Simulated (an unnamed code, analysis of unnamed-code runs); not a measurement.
# AlH3 (R-3c): Al_i (6-fold void), q = +3, part 2 of 2

How does the lattice of AlH3 (R-3c) respond to Al_i (6-fold void) at charge +3, and which states lie at the filling edge? The model is a cell of 64 host atoms with 1 Al put in.

unnamed code; plane-wave PAW DFT, r2SCAN; relaxation and single points of a defect supercell at fixed charge in a uniform background.

So far: Set-up; Relaxing the atoms, r2SCAN.

## Step 3: Single point

Level of this step: plane-wave PAW DFT, r2SCAN; single point of a charged defect supercell on the structure relaxed with r2SCAN; PAW set soft_1 (unnamed code).

Defect states can disperse in a cell of this size, so the energy is taken again at a 2×2×2 shifted mesh, on the relaxed structure. This run also reports how far each state near the gap is spread.

The sampling is now a 2×2×2 shifted mesh.

The input, qp3.point/input.yaml:

```yaml
crystal:
  checkpoint: "../qp3.relax_smeared.run"
  host: checkpoint
total_charge: 3
basis:
  ecutwfc: 500
  xc_grid: 2
hamiltonian:
  xc: r2scan
  pseudopotentials: { kind: paw, paw: { folder: soft_1 } }
kpoints:
  mp_grid: { grid: [2, 2, 2], shift: [0.5, 0.5, 0.5] }
scf:
  occupations: { method: fermi_dirac, width: 0.01 }
  max_iter: 60
output:
  forces: true
  eigenvalues: true
  charged_corrections:
    epsilon: [5.03, 5.03, 5.22]
    static_epsilon: [11.55, 11.55, 14.49]
    defect_position: [0.090567, 0.090567, 0.090567]
  eigenstates: { localisation: true }
  populations: true
  band_densities: [{ bands: [v1, v1] }, { bands: [c1, c1] }]
  write_density: true
  write_potential: true
  volumetric_format: npy
  elf: true
checkpoint:
  read: "../qp3.relax_smeared.run"
  write: "../qp3.point.run"
  compress: false
  write_wavefunctions: false
  write_every: 100000
```

The run is started by

```bash
$ dft run input.yaml --threads 4 --pin off --max-ram 7536MiB --backend cpu --events-out ev --progress --plain --runs-dir out
```

Numbers of over 12 decimals in the logs are rounded to 6 here.

What it wrote:

```text
[...]
crystal.checkpoint: the structure is that of <dir>, a `relax` run, at its step 6: its result, under r2scan at a charge of 3 e; 65 atoms read, 0 with a starting moment; crystal.structure_sha256 for this input is
[...]
Crystal: 65 atoms, lattice volume = 533.133 Å³
Basis set: ecut = 500 eV, 13517 PW (Γ), exchange–correlation on 144×144×144 points (8 copies of the dense FFT grid, shifted against one another)
Bands: 113, of which v1, the nominal top of the filled ones, is band 48 counted from 1 (47 counted from 0)
Symmetry: 1 space group operations
[...]
k-points: 4 of 8 (time reversal used)
[...]
SCF iter   5: F=-9966.752570 eV  HF=-9966.752570 eV  |F-HF|=1.82e-8  |Δ(HF+E_count)|=   5.08e-7  Δρ=1.94e-6  dr2=1.81e-8  dr2_τ=5.13e-10  ethr=1.04e-10  ⟨swp⟩=16.8  Hψ=3199  notcnv=0
SCF 1 converged in 5 iterations: F = -9966.752570 eV  dr2 = 1.81e-8
[...]
SCF converged after 5 iterations
Free energy (F): -9966.752570 eV
[...]
Internal energy: -9966.752570 eV  (E = F + TS)
E sigma→0 (E₀):  -9966.752570 eV
Fermi energy:    2.915919 eV
[...]
--- Forces (eV/Å), atoms counted from 1 ---
  atom   1  Al     0.00001028    -0.00079923    -0.00636124
  atom   2  Al    -0.00041558     0.00056683     0.07522359
  [... 12 atoms left out ...]
  atom  15  H      0.06193849     0.06960196     0.02033469
  atom  16  H      0.07773958     0.02570293    -0.01607291
  atom  17  Al    -0.03094965     0.02905785    -0.00471296
  [... 1 atom left out ...]
  atom  19  H     -0.01574720    -0.07952289    -0.01608434
  [... 2 atoms left out ...]
  atom  22  H      0.02857222    -0.08860091     0.02023885
  [... 10 atoms left out ...]
  atom  33  Al     0.04070039     0.01255585    -0.00532726
  [... 2 atoms left out ...]
  atom  36  H     -0.06193566     0.05312523    -0.01657594
  atom  37  H     -0.09065649     0.01827033     0.01979233
  [... 27 atoms left out ...]
  atom  65  Al    -0.00031710     0.00030783    -0.13083677
  max |Σ_I F_I| component: 4.64e-5 eV/Å
[...]
F Makov-Payne    = n/a  (the rows are of the electrons' constant alone; dft place-levels tells what screens the charge)
[...]
--- Band table (eV) ---
[...]
[... further k-points left out ...]
--- Löwdin populations: 65 sites ---
  site symbol       q [e]
     0     Al      2.1406
     1     Al      2.0723
  [... 12 atoms left out ...]
    14      H      1.2196
    15      H      1.1867
    16     Al      2.1115
  [... 1 atom left out ...]
    18      H      1.1867
  [... 2 atoms left out ...]
    21      H      1.2195
  [... 10 atoms left out ...]
    32     Al      2.1114
  [... 2 atoms left out ...]
    35      H      1.1867
    36      H      1.2196
  [... 27 atoms left out ...]
    64     Al      2.2343
  spilling = 0.009608 (of n_electrons = 96.000000)
--- Band densities, each state counted as filled ---
  window                                       electrons  max residual (eV)  cut levels
  bands: [v1, v1]                               2.000000             1.8e-9           0
  bands: [c1, c1]                               2.000000             3.6e-4           0
```

Run time: 27 s. Hardware: 4 threads of Arm Neoverse V1, shared host; peak memory 1.9 GiB; 96 s of CPU time.

Under r2SCAN at a 2×2×2 shifted mesh the largest force component on this structure is 0.13 eV/Å, so it isn't at rest in these settings.

States next to the filling edge at the first k-point, on the run's own zero (eigenstates.tsv). The participation number counts the atoms that a state is spread over, of 65; bands count from 0.

```csv
spin,band,energy (eV),occupation,participation,largest share on,share
both,42,0.596,2.00,34.5,H27,0.06
both,43,0.660,2.00,35.4,H60,0.05
both,44,0.701,2.00,36.6,H43,0.05
both,45,0.705,2.00,26.0,H55,0.07
both,46,1.181,2.00,34.2,H5,0.05
both,47,1.187,2.00,34.1,H60,0.06
both,48,4.625,0.00,42.5,Al2,0.05
both,49,5.251,0.00,44.9,Al65,0.06
both,50,5.531,0.00,57.2,H22,0.03
both,51,5.675,0.00,57.9,H14,0.03
both,52,5.812,0.00,53.0,Al65,0.04
```

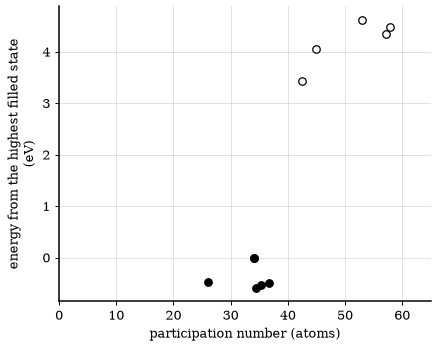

States next to the filling edge at the first k-point: energy against spread. Filled marks are occupied, open marks empty.

Under r2SCAN at the first k-point of a 2×2×2 shifted mesh, the highest filled state is spread over 34 of 65 atoms, and the lowest empty one, 3.44 eV above it, is spread over 43 of 65 atoms.

Löwdin populations of the atoms near the centre, and their excess over far atoms of the same element, which can also hold differences between inequivalent host sites (the log counts sites from 0):

```csv
atom,distance from the centre (Å),electrons,excess
Al65,0.10,2.234,0.095
H36,1.71,1.187,-0.043
H19,1.72,1.187,-0.043
H16,1.72,1.187,-0.044
H22,1.73,1.220,-0.011
H37,1.73,1.220,-0.011
H15,1.73,1.220,-0.011
Al2,2.47,2.072,-0.067
```

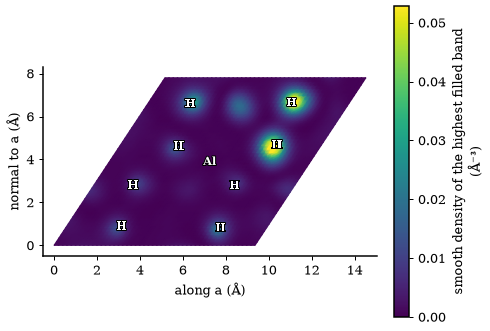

Smooth density of the highest filled band in the ac plane at fractional y = 0.091, through the centre, with atoms of H and Al within 0.45 Å of it.

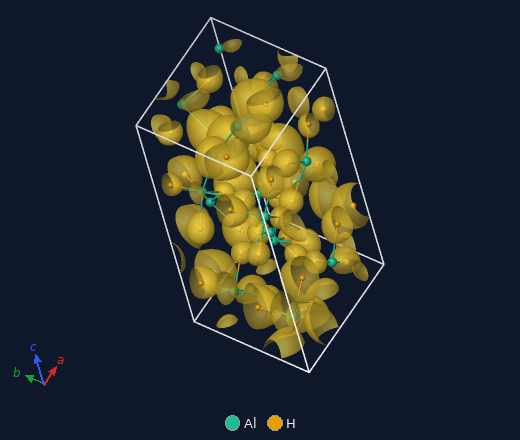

Surface of smooth density of the highest filled band = 0.0047 Å⁻³, which holds about 70 % of the integral of its size. Bonds to atoms that aren't drawn are left out.

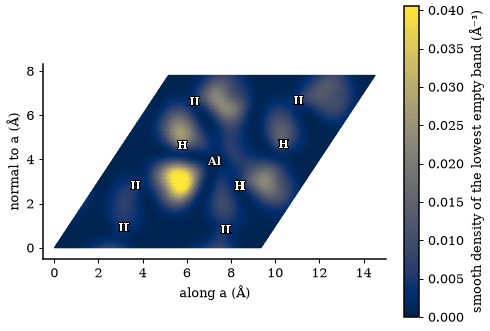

Smooth density of the lowest empty band in the ac plane at fractional y = 0.091, through the centre, with atoms of H and Al within 0.45 Å of it.

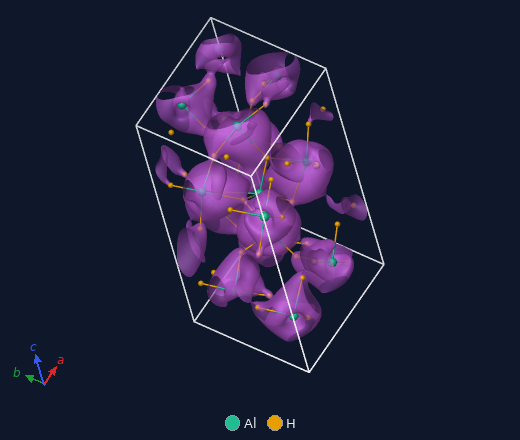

Surface of smooth density of the lowest empty band = 0.0047 Å⁻³, which holds about 70 % of the integral of its size. Bonds to atoms that aren't drawn are left out.

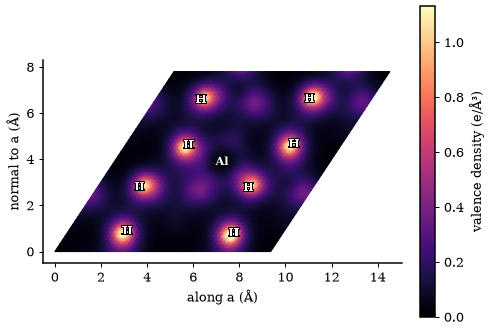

Valence density in the ac plane at fractional y = 0.091, through the centre, with atoms of H and Al within 0.45 Å of it. It is the smooth field of the valence electrons, not physical close to the nuclei.

From the caveats of place-levels on the r2SCAN run of this state at a 2×2×2 shifted mesh, each cut to its opening words:

- charge +3: it parts from the run at its places by a charge that spreads by about 2.2 Å along one vector (1.3 Å or more is wide), by its potential at epsilon [5.03, 5.03, [...]
- charge +3: its alignment with the host at atomic sites is doubtful: the mean over the far sites moves by -0.0504 eV from their farther parts to their nearer, more than [...]
- charge +3: its alignment with the host at atomic sites is doubtful: the bonds of the host's hydrogens, which are not read, differ in the charged cell from the host's by [...]
- charge +3: its sublattices stand up to 0.0415 Å off the host's, which by the two runs' forces adds about +0.10 eV to its energy against the host's, and moves the band [...]

## Step 4: Summary of results

| Item | Value |
| --- | --- |
| charge | +3 |
| total moment | none, the run has no spin polarisation |
| energy gained in the first finished relaxation of this state as set up | 5.42 eV, from the start as set up |
| largest displacement from the places given at the start | 0.35 Å |
| neighbours of Al65 | H 1.69, H 1.69, H 1.69, H 1.78, H 1.78, H 1.78 Å |
| highest filled state at the first k-point | spread over 34 of 65 atoms |
| lowest empty state at the first k-point | 3.44 eV above it, spread over 43 of 65 atoms |

**Reading.** At charge +3 the cell relaxes by 5.42 eV from its start (a figure that depends in part on that start) in its first finished relaxation; after the last one (r2SCAN) atoms stand up to 0.35 Å from the places given at the start; at the first k-point the highest filled state is spread over 34 of 65 atoms and the lowest empty one lies 3.44 eV above it. place-levels (r2SCAN) holds charge +3 at 0 μB, and puts (+3/+2) at 2.80 eV above the valence top, with a gap of 3.05 eV. The energy fell by 5.418 eV from the randomly displaced start; against the sites as typed, Al2 ends farthest off, by 0.35 Å, once the mean shift is taken out. Against a neutral run at the same places, place-levels reads the difference in charge as wide (2.21 Å where it is widest against the cell, wide from 1.26 Å); the carrier so read can be that of either run. Limits: the images are only 8.9 Å apart; r2SCAN makes the gap too small and tends to spread out bound carriers; force components of up to 0.13 eV/Å remain in a run at the final settings.

[Logs are printed without paths, hosts, clocks, repeated set-up lines and the standing remarks that a program may print on its own settings, such as how far it seeks lower states.]

[Hosts, paths, dates, database ids (printed as entryN), source tags and the programs' standing remarks are cut or masked in the printed files.]

[A defect's name tells the site on which it was built; relaxed atoms can leave that site.]

[For some hosts the program warned that the k-mesh of the response run may be too coarse for force constants and the static dielectric constant; such warnings are not shown here.]
